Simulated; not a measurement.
# Counting the atoms in a cell of Ag

Silver (Ag) in the cubic space group Fm3̄m; a = 4.054 Å. This is the relaxed structure, by PBEsol.

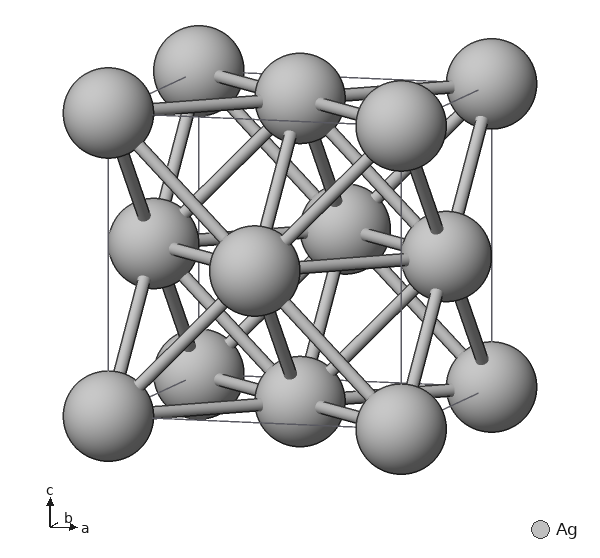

An atom on a face belongs half to this cell, one on an edge a quarter and one at a corner an eighth, since the neighbouring cells share it. That gives:

| element | place | drawn | share of each | atoms |
| --- | --- | --- | --- | --- |
| Ag | at a corner | 8 | 1/8 | 1 |
| Ag | on a face | 6 | 1/2 | 3 |

So the cell holds 4 Ag.

Its volume is 66.61 Å³ and the atoms in it weigh 431.47 u, so the density is 431.47 × 1.6605 / 66.61 = 10.76 g/cm³.

Measured cost: 37 s on 4 threads of Arm Neoverse N1, shared host (cell relaxation, PBEsol, Ag, 1 atom, k-mesh 24×24×24, cutoff 1115.7 eV).
